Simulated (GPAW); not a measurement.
# Be2C: what the settings do to the optical spectrum, part 2 of 2

Settings are changed, step by step, from a base run on Be2C. The cell comes from an older database entry, whose edges can differ from later determinations, mostly by under a per cent.

GPAW 26.7.0; DFT, PBE, plane-wave PAW (GPAW data sets), scalar-relativistic, RPA, optical limit.

So far, electronic dielectric constant ε∞, mean over x, y and z (by symmetry where fewer were run): step 4 (dielectric function, RPA) 6.66.

The database entry behind the starting cell differs from later determinations by our own check (0.1 to 0.3 % short, probably kX units), so it need not match the best structure at ambient conditions.

### 7. Tetrahedron sum (continued)

The runs together. Im ε against photon energy; read off at these points:

```
photon energy (eV)  base run  tetrahedron sum
               0.0         0                0
               1.0    0.0313           0.0300
               2.0    0.0726           0.0690
               3.0     0.149            0.138
               4.0     0.609            0.403
               5.0      2.89             2.50
               6.0      5.10             4.66
               7.0      16.3             14.9
               7.4      21.3             21.9
               7.5      20.6             22.4
               8.0      17.3             15.6
               9.0      9.24             9.19
              10.0      5.78             6.16
              11.0      4.69             4.63
              12.0      3.53             3.23
              13.0      1.84             2.26
              14.0      1.89             1.62
              15.0      1.07             1.27
              16.0     0.932            0.925
              17.0     0.635            0.709
              18.0     0.541            0.561
              19.0     0.473            0.432
```

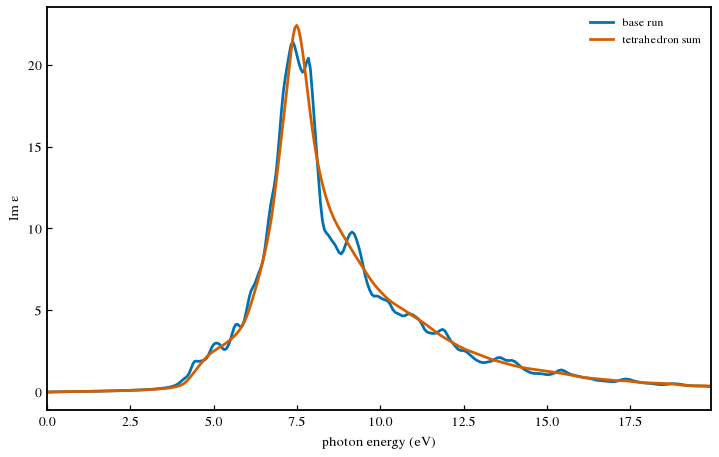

Im ε, plotted against photon energy.

ε∞ goes from 6.66 to 6.61 and the main peak goes from 7.37 to 7.49 eV, at about the same cost with the bands' step included (this step alone took 6.6 s, against 4.1 s).

### 8. Scissors of 1.5 eV

The gap is opened by hand; the transitions move up and the static response falls.

The input, df.py:

```python
from gpaw.response.df import DielectricFunction

df = DielectricFunction('full.gpw', frequencies={'type': 'nonlinear', 'domega0': 0.03, 'omega2': 8},
                        ecut=50,
                        eta=0.15,
                        nbands=17,
                        eshift=1.5,
                        txt='df.txt')
for direction in ['x']:
    df.get_dielectric_function(xc='RPA', direction=direction, filename=f'df_{direction}.csv')
```

Run with:

```console
> OMP_NUM_THREADS=1 python df.py
```

Log:

```text
Using integrator: PointIntegrator
NonLinearFrequencyDescriptor(from 0.000 to 50.231 eV, 466 points)
Nonperiodic BCs:  [False False False]
Using integrator: PointIntegrator
NonLinearFrequencyDescriptor(from 0.000 to 50.231 eV, 466 points)
Nonperiodic BCs:  [False False False]

Calculating chi0 body with:
    Ground state adapter containing:
    Number of spins: 1
    Number of kpoints: 4096
    Number of irreducible kpoints: 145
    Number of completely occupied states: 4
    Number of partially occupied states: 4

    Linear response parametrization:
    q_c: [0.0, 0.0, 0.0]
[...]
Calculating chi0 optical extensions with:
    Ground state adapter containing:
    Number of spins: 1
    Number of kpoints: 4096
    Number of irreducible kpoints: 145
    Number of completely occupied states: 4
    Number of partially occupied states: 4

    Linear response parametrization:
    Number of frequency points: 466
    Planewave cutoff: 50.0
    Number of bands: 17
    Number of planewaves: 15
    Broadening (eta): 0.15
Integrating chi0 head and wings.

Symmetries of q_c:
    Direct symmetries (Uq -> q): 48
    Indirect symmetries (TUq -> q): 0
In total 48 allowed symmetries.

145 groups of equivalent kpoints. 96.4599609375% reduction.

Integral kind: spectral function wings
```

The job ended after 4.2 s (1 thread of Intel Xeon Platinum 8375C at 2.90GHz (Ice Lake), shared host; peak memory 0.17 GiB).

Numbers from this step:

* electronic dielectric constant ε∞, mean over x, y and z (by symmetry where fewer were run): 5.777
* main peak of Im epsilon, first axis: 8.876 eV

The Im ε has structure finer than the step of the table below, so its rows give means over 2 eV, whole bins alone (the curve runs from 0 to 19.9 eV). Peaks (eV: height): base run 7.4: 21.4; scissors of 1.5 eV 8.9: 21.4.

The runs together. Im ε against photon energy; means over each step:

```
photon energy (eV)  base run  scissors of 1.5 eV
                 2    0.0781              0.0390
                 4     0.981               0.128
                 6      6.37                1.66
                 8      15.1                10.6
                10      6.37                12.4
                12      3.22                5.16
                14      1.63                2.67
                16     0.948                1.47
                18     0.582               0.840
```

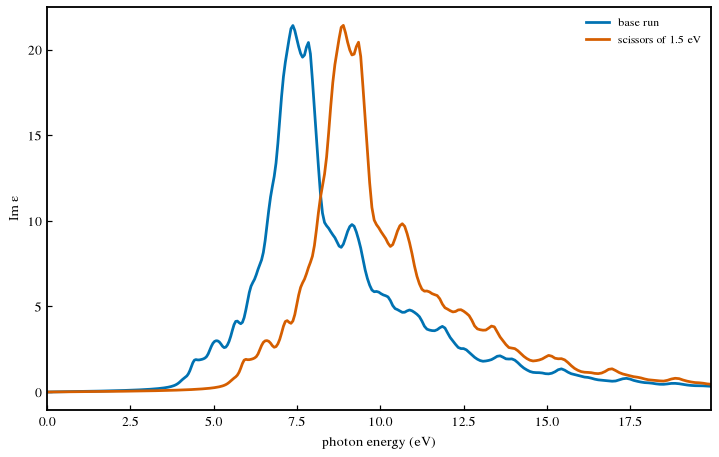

Im ε against photon energy.

ε∞ goes from 6.66 to 5.78 and the main peak goes from 7.37 to 8.88 eV, at about the same cost with the bands' step included (this step alone took 4.2 s, against 4.1 s).

### 9. The ladder

Times include the step that made the bands; memory is that of the last step alone.

Times are for 1 thread of Intel Xeon Platinum 8375C at 2.90GHz (Ice Lake), shared host. Results by setting:

```
no.                        run  electronic dielectric constant ε∞, mean over x, y and z (by symmetry where fewer were run)  main peak of Im epsilon, first axis (eV)  time  memory (GiB)
  1   dielectric function, RPA                                                                                       6.663                                     7.374  22 s          0.17
  2                ALDA kernel                                                                                       6.770                                     7.368  23 s          0.22
  3  local-field cutoff, 20 eV                                                                                       7.108                                     7.338  23 s          0.17
  4            tetrahedron sum                                                                                       6.612                                     7.490  25 s          0.19
  5         scissors of 1.5 eV                                                                                       5.777                                     8.876  23 s          0.17
```

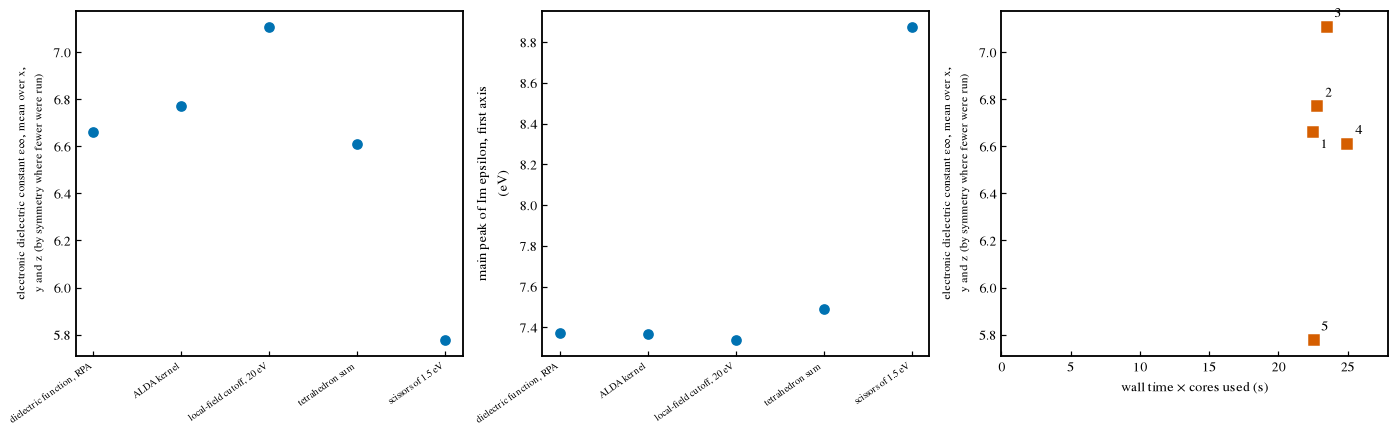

The series as plots; the last panel sets the first result against cost, with the runs numbered as in the table.

### 10. What came out

* electronic dielectric constant ε∞, mean over x, y and z (by symmetry where fewer were run) (RPA): 6.66
* main peak of Im epsilon, first axis: 7.37 eV

**Reading.** ε∞ moves most in “scissors of 1.5 eV” (-13 %), “local-field cutoff, 20 eV” (+7 %) and “ALDA kernel” (+2 %). It changes by under 1 % in “tetrahedron sum”. On the mesh the gap is 1.13 eV and the least direct gap 4.09 eV, so on this mesh the band edges lie at different points. Across the runs of step 9 the electronic dielectric constant ε∞, mean over x, y and z (by symmetry where fewer were run) runs from 5.78 (scissors of 1.5 eV) to 7.11 (local-field cutoff, 20 eV). In the base spectrum excitons and phonon-assisted transitions are missing; PBE gaps are as a rule too small, which pulls the onset down and ε∞ up. The sum runs over mesh points, so small or evenly spaced maxima can still be ripples of the mesh.

[Machine, clock and banner lines and Python warnings are left out of the logs.]

[Logs are printed without paths, hosts, clocks, repeated set-up lines and the standing remarks that a program may print on its own settings, such as how far it seeks lower states.]

[Hosts, paths, dates, database ids (printed as entryN), source tags and the programs' standing remarks are cut or masked in the printed files.]
